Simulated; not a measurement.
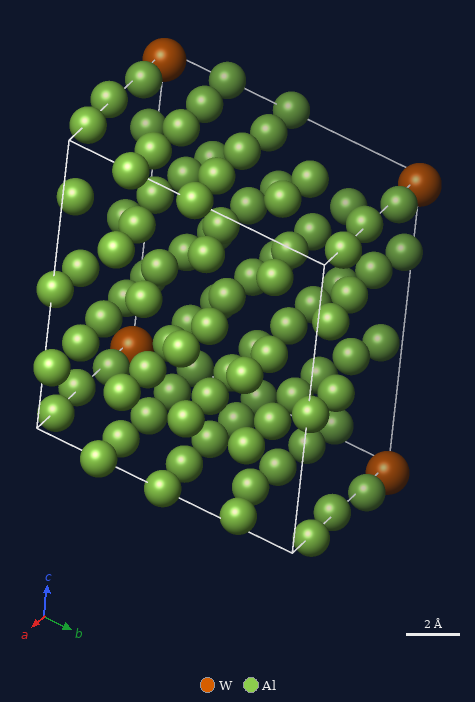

Figure 1. The structure as given in the input (spheres-only view of the cell of the calculation, seen slightly off an axis).

**Single-point calculation of Al₆₃W (part 1 of 2)**

- system: Al₆₃W (defect cell, 64 atoms in the cell)
- method: DFT PBE, scalar-relativistic, plane waves, PAW, spin-polarised

The structure derives from a Materials Project entry.

### Input
```yaml
crystal:
  lattice:
    - [-6.364875, 6.364875, 6.364875]
    - [6.364875, -6.364875, 6.364875]
    - [6.364875, 6.364875, -6.364875]
  atoms:
    - { symbol: W, position: [0.0421026922, 0.0129637326, -0.0158192507] }
    - { symbol: Al, position: [0.012347336, 0.0350180841, 0.2293111965], spin: 0.01 }
    - { symbol: Al, position: [-0.0483729427, -0.005080096, 0.4644755661], spin: 0.01 }
    - { symbol: Al, position: [0.0617372481, -0.0105221508, 0.7458895288] }
    - { symbol: Al, position: [0.0083082367, 0.2448768768, 0.0026574057] }
    - { symbol: Al, position: [-0.0254273218, 0.2934099808, 0.2441543061], spin: 0.01 }
    - { symbol: Al, position: [0.0424716031, 0.2746822676, 0.4988134433] }
    - { symbol: Al, position: [0.0240394438, 0.2281766483, 0.725941247] }
    - { symbol: Al, position: [-0.0249098159, 0.4841985522, -0.00707477], spin: 0.02 }
    - { symbol: Al, position: [-0.0524355524, 0.5330341665, 0.2474072825], spin: 0.01 }
    - { symbol: Al, position: [0.012116163, 0.5073894041, 0.4998643784], spin: 0.01 }
    - { symbol: Al, position: [0.0532547434, 0.494140853, 0.7471505606], spin: 0.01 }
    - { symbol: Al, position: [-0.0128727428, 0.7801689401, 0.0291137398] }
    - { symbol: Al, position: [-0.0874353495, 0.757433652, 0.240712264], spin: 0.01 }
    - { symbol: Al, position: [-0.0062050487, 0.74770266, 0.5062290189], spin: 0.01 }
    - { symbol: Al, position: [0.0393167091, 0.7577486304, 0.7962318411] }
    - { symbol: Al, position: [0.2937147683, 0.0249593565, -0.0003108997] }
    - { symbol: Al, position: [0.2588661992, 0.0413478257, 0.2369820837] }
    - { symbol: Al, position: [0.1965287111, -0.0161194927, 0.471718138], spin: 0.01 }
    - { symbol: Al, position: [0.2963216883, -0.0400388042, 0.7438648488], spin: 0.01 }
    - { symbol: Al, position: [0.2503199449, 0.2475389589, -0.0030359516], spin: 0.01 }
    - { symbol: Al, position: [0.2256705796, 0.27781492, 0.241657863] }
    - { symbol: Al, position: [0.28208405, 0.2534719223, 0.4952627175], spin: 0.01 }
    - { symbol: Al, position: [0.2810143081, 0.2177492514, 0.7470611671], spin: 0.01 }
    - { symbol: Al, position: [0.2306277677, 0.4914267039, -0.0021536368], spin: 0.01 }
    - { symbol: Al, position: [0.1992032528, 0.5279238445, 0.2542780697] }
    - { symbol: Al, position: [0.2648913298, 0.5033492248, 0.5126177235] }
    - { symbol: Al, position: [0.3011336645, 0.4704199707, 0.7574723137] }
    - { symbol: Al, position: [0.2309069497, 0.7628986346, 0.0307368355] }
    - { symbol: Al, position: [0.1639003079, 0.7581357622, 0.2503151503] }
    - { symbol: Al, position: [0.2311474785, 0.728861006, 0.5039688405] }
    - { symbol: Al, position: [0.2694366262, 0.7079292114, 0.760051459], spin: 0.01 }
    - { symbol: Al, position: [0.5283415283, -0.0193859941, -0.0148826143] }
    - { symbol: Al, position: [0.5195164367, 0.0489485902, 0.250046585], spin: 0.01 }
    - { symbol: Al, position: [0.4305481784, -0.0453326134, 0.4845567691] }
    - { symbol: Al, position: [0.5596157078, -0.0360547542, 0.7432802938], spin: 0.01 }
    - { symbol: Al, position: [0.5069970532, 0.2531300598, -0.0017055931], spin: 0.01 }
    - { symbol: Al, position: [0.4994463029, 0.3036343436, 0.2687019065], spin: 0.01 }
    - { symbol: Al, position: [0.5405249682, 0.2416441493, 0.5179974862], spin: 0.01 }
    - { symbol: Al, position: [0.5054125411, 0.1833548168, 0.7339740052], spin: 0.01 }
    - { symbol: Al, position: [0.4669105162, 0.4762974947, 0.0014095524] }
    - { symbol: Al, position: [0.4473847545, 0.5243766638, 0.2465326052], spin: 0.01 }
    - { symbol: Al, position: [0.523217623, 0.4983052104, 0.5238657863] }
    - { symbol: Al, position: [0.5347361905, 0.4503546, 0.7523550127], spin: 0.01 }
    - { symbol: Al, position: [0.4609985419, 0.738014527, 0.0161540957] }
    - { symbol: Al, position: [0.4197898209, 0.7588677541, 0.2589005583] }
    - { symbol: Al, position: [0.4892882529, 0.7292068658, 0.5114650964] }
    - { symbol: Al, position: [0.5229916055, 0.7122432595, 0.7775037945], spin: 0.01 }
    - { symbol: Al, position: [0.7981475415, -0.0003706535, -0.0108906474], spin: 0.01 }
    - { symbol: Al, position: [0.7805162108, 0.0569869801, 0.2520427684], spin: 0.01 }
    - { symbol: Al, position: [0.6932438129, -0.0021772528, 0.4584419715] }
    - { symbol: Al, position: [0.8185266556, -0.0112184483, 0.7420284215] }
    - { symbol: Al, position: [0.7528093594, 0.2374271863, -0.0109210036], spin: 0.01 }
    - { symbol: Al, position: [0.7404478479, 0.3041736905, 0.2541035056], spin: 0.01 }
    - { symbol: Al, position: [0.7962662914, 0.2779753938, 0.5044794264], spin: 0.01 }
    - { symbol: Al, position: [0.7526856657, 0.2080603345, 0.7192645021] }
    - { symbol: Al, position: [0.7212175932, 0.4733553531, -0.0060844864], spin: 0.01 }
    - { symbol: Al, position: [0.696441929, 0.532968716, 0.2473797026], spin: 0.01 }
    - { symbol: Al, position: [0.786014493, 0.5302902776, 0.5171760582], spin: 0.01 }
    - { symbol: Al, position: [0.8020751101, 0.4937548728, 0.7553773231] }
    - { symbol: Al, position: [0.6965710935, 0.7204187137, 0.0132274376] }
    - { symbol: Al, position: [0.6699429126, 0.7662991598, 0.2530027391], spin: 0.01 }
    - { symbol: Al, position: [0.7418467165, 0.7499405694, 0.5010216204] }
    - { symbol: Al, position: [0.7866435355, 0.7522491788, 0.7829853749] }
magnetization:
  spin_polarized: true
basis:
  ecutwfc: 420
  fft_grid_basis: typed
kpoints:
  mp_grid: { grid: [1, 1, 1] }
hamiltonian:
  xc: pbe
  pseudopotentials: { kind: paw }
scf:
  occupations: { method: gaussian, width: 0.05 }
  n_extra_bands: 23
output:
  forces: true
  stress: false
  eigenvalues: true
  bader: false
  write_density: false
  volumetric_format: npy
  populations: true
  band_densities:
    - { e_range: [-0.25, 0.25] }
    - { e_range: [-1.2, 0.0] }
    - { e_range: [0.0, 1.2] }
    - { e_range: [-1.18, -0.65] }
    - { e_range: [-1.61, -1.34] }
    - { e_range: [-2.02, -1.77] }
    - { e_range: [2.14, 2.63] }
  dos:
    e_range: [-30, 8]
    de: 0.02
    method: { smearing: { sigma: 0.03, scheme: gaussian } }
    projected: { site_lists: { Al: [Al], W: [W] } }
checkpoint:
  read: start.run
  write: ck
  compress: false
  write_wavefunctions: false
  write_every: 100000
```

Run on 4 threads of Intel Xeon (Granite Rapids), 32 GiB of memory available, shared host.

Launched with:
```bash
dft run input.yaml --threads 4 --pin off --max-ram 10240MiB --backend cpu --events-out ev --progress --plain --runs-dir out
```

### Output
```
Warning: the band count 125 (scf.n_extra_bands) hosts the net moment |M| = 0.3500 μB (N_el = 203) but caps the reachable moment at 2·n_bands − N_el = 47.0000 μB, below the 166 bands that the automatic rule leaves for it — a moment growing past the seed, or the majority channel's smearing tail, pins there with fewer empty majority states than that count leaves; raise or omit scf.n_extra_bands unless the cap is intended
Warning: checkpoint.read: spin seed differs: saved fdbffb9b3a8a…, current f6e2492c8cde…; the loaded state replaces the seed-built initial guess (but the starting_ns of a DFT+U solve that opens without the state's occupation matrices), so the run may converge into the producing seed's basin, or, where the symmetry group that follows from this deck's starting moments and starting_ns does not hold the saved magnetisation, lose that magnetisation at its first build. Where atoms have moved since the state was saved, this difference can also decide whether moments are moved with them. A self-consistent run of this deck without the state starts from its starting moments and, under a DFT+U term, its starting_ns
scf.n_extra_bands = 23 over 102 filled bands (N_el = 203.0): the run solves 125 bands
Engine: dft, x86_64-unknown-linux-gnu
Pseudopotentials: kind: paw
Pseudopotential: W, paw, valence charge 14, recommended cutoff 420 eV (normal), W.paw
Pseudopotential: Al, paw, valence charge 3, recommended cutoff 420 eV (normal), Al.paw
Functional definition: PBE
  parameter kappa = 0.804
  parameter beta = 0.06672455060314922
  exchange = pbe_x(kappa = kappa, mu = beta*pi^2/3)
  correlation = pbe_c(beta = beta)
Crystal: 64 atoms, lattice volume = 1031.406 Å³
Basis set: ecut = 420 eV, 20209 PW (Γ), exchange–correlation on 150×150×150 points (8 copies of the dense FFT grid, shifted against one another)
Bands: 125, of which v1, the nominal top of the filled ones, is band 102 counted from 1 (101 counted from 0)
Symmetry: 1 space group operations
Space group: P1 (ITA 1), of the structure as read, at distance tolerance 1.0e-4 Å
Magnetic group: BNS 1.1 (UNI 1), of the structure as read, at distance tolerance 1.0e-4 Å
k-points: 1
Non-local potential: W, projectors of the file, l = 0: 3, l = 1: 2, l = 2: 2, l = 3: 1
Non-local potential: Al, projectors of the file, l = 0: 2, l = 1: 2, l = 2: 1
PAW form: soft (Blöchl's): semilocal exchange-correlation on the pseudo side does not see the compensation charge
PAW one-centre angular grid: W, 590 points (default); XC on 64 Gauss nodes
PAW one-centre angular grid: Al, 110 points (default); XC on 64 Gauss nodes
Initial density: read from a saved state, or passed on in memory by an earlier SCF of this step, an earlier step, the calling program or the single point that the run made first
Stability of the state it starts from, as read at its close in the collinear treatment: not read negative (Ritz values of 1 − χ₀K, real part plus size of imaginary part, from 0.27 to 0.29, by its mixing steps under no symmetry); its run was given moments
Starting moments: Σ|m| = 0.35 μB on 34 of 64 sites; this step starts from the density that it was given
Initial wavefunctions: pseudopotential atomic-orbital guess
Functional: x = pbe(κ = 0.804, μ = 0.2195149727645171), c = pbe(β = 0.06672455060314922)
iter 1 solved again at ethr=2.55e-6 eV; its pass at ethr=3.10e-3 eV (dr2=5.18e-3 eV) is discarded
SCF iter   1: F=—  HF=-44235.507413 eV  |F-HF|=—  |Δ(HF+E_count)|=         —  Δρ=3.80e-6 (↑3.68e-6 ↓3.80e-6)  dr2=1.20e-6  dr2_m=1.67e-8  M=0.814 μB ∫|m|=1.007 μB  β_m=0.30  ethr=2.55e-6  ⟨swp⟩=4.0  Hψ=1814  notcnv=0
eigensolver tolerance schedule: the retry pair's looser diagonalisation over-reported the residual by 4328.06 of it (diagonalisation noise at an unbounded share of the residual, at the tolerance the schedule requests for it); recorded, not acted on — ethr = c·dr2/N_el stays at c = 1.0e-1
preconditioner: auto → Resta (q_TF=auto, 2.081 Å⁻¹)  ε∞=9.9  [insulator: Δε(μ)=0.093 eV  Ē_g=5.398 eV  σ=0.050 eV  W_gap=0.81  n_scr=140 (ndim 8)  ℏωp=16.1 eV  f_vac=0.000  D(μ)=10.11/eV (n_scr^D=42)  ε∞_Penn≈9.9]
spin=Collinear: Resta preconditioning applied to the charge; magnetization (m = ρ↑ − ρ↓) channel mixes plain (no charge-response kernel on spin).
SCF iter   2: F=—  HF=-44235.507665 eV  |F-HF|=—  |Δ(HF+E_count)|=   2.52e-4  Δρ=1.44e-6 (↑1.44e-6 ↓1.44e-6)  dr2=3.17e-7  dr2_m=7.30e-10  M=0.814 μB ∫|m|=1.008 μB  β_m=0.26  ethr=5.90e-10  ⟨swp⟩=4.0  Hψ=662  notcnv=0
SCF iter   3: F=—  HF=-44235.507665 eV  |F-HF|=—  |Δ(HF+E_count)|=   2.45e-8  Δρ=8.77e-7 (↑8.65e-7 ↓8.77e-7)  dr2=9.86e-8  dr2_m=4.70e-10  M=0.814 μB ∫|m|=1.008 μB  β_m=0.26  ethr=4.93e-11  ⟨swp⟩=7.0  Hψ=766  notcnv=0
SCF iter   4: F=—  HF=-44235.507665 eV  |F-HF|=—  |Δ(HF+E_count)|=   8.05e-9  Δρ=6.50e-7 (↑6.37e-7 ↓6.50e-7)  dr2=4.48e-8  dr2_m=3.14e-10  M=0.814 μB ∫|m|=1.008 μB  β_m=0.22  ethr=4.85e-11  ⟨swp⟩=3.0  Hψ=534  notcnv=0
SCF iter   5: F=-44235.507665 eV  HF=-44235.507665 eV  |F-HF|=1.29e-8  |Δ(HF+E_count)|=   4.36e-9  Δρ=4.57e-7 (↑4.47e-7 ↓4.57e-7)  dr2=1.83e-8  dr2_m=1.87e-10  M=0.814 μB ∫|m|=1.008 μB  ethr=2.21e-11  ⟨swp⟩=3.0  Hψ=463  notcnv=0
SCF 1 converged in 5 iterations: F = -44235.507665 eV  dr2 = 1.83e-8
  greatest PAW one-centre occupation: 1.000 electrons in one spin orbital (limit 2), on the W atom at site 0 (counted from 0), in its partial waves of l = 0
```

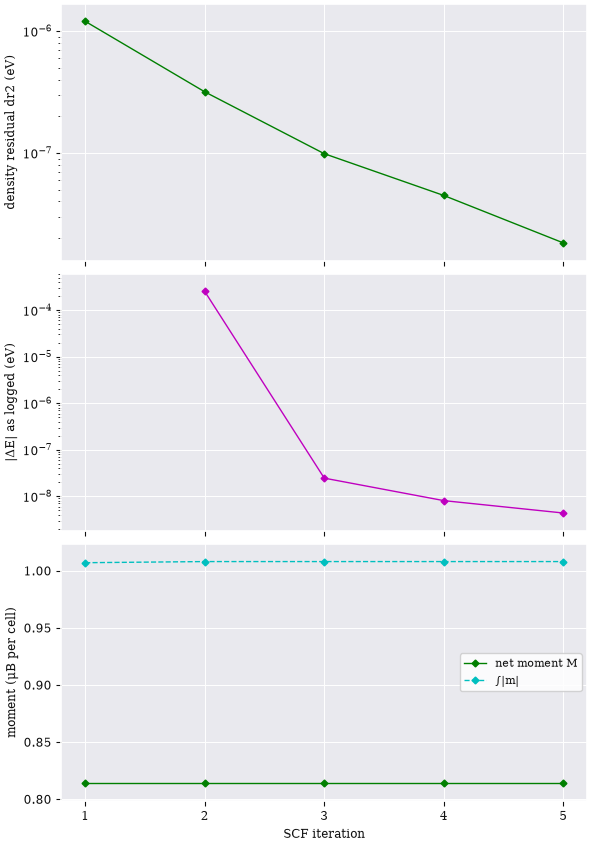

Figure 2. Convergence of the self-consistent field: density residual dr2, size of the energy change and magnetic moment against the SCF iteration. The residual falls at every step. The net moment stays at 0.8 μB per cell.

```
NSCF: frozen V_eff on 1 k-points
SCF converged after 5 iterations
Magnetization: 0.8144 μB (101.9072 up, 101.0928 down)
Absolute magnetization: 1.0180 μB (∫|ρ↑−ρ↓|, with the PAW one-centre terms)
Spin contamination: 0.0038 ħ² per cell (⟨S²⟩ above its minimum at these occupations)
```

Timing: the run behind this (64 atoms in its input) needed 7.8 s of wall time on 4 threads of Intel Xeon 6975P-C (Granite Rapids). The machine was shared with other jobs. The program was a development build.
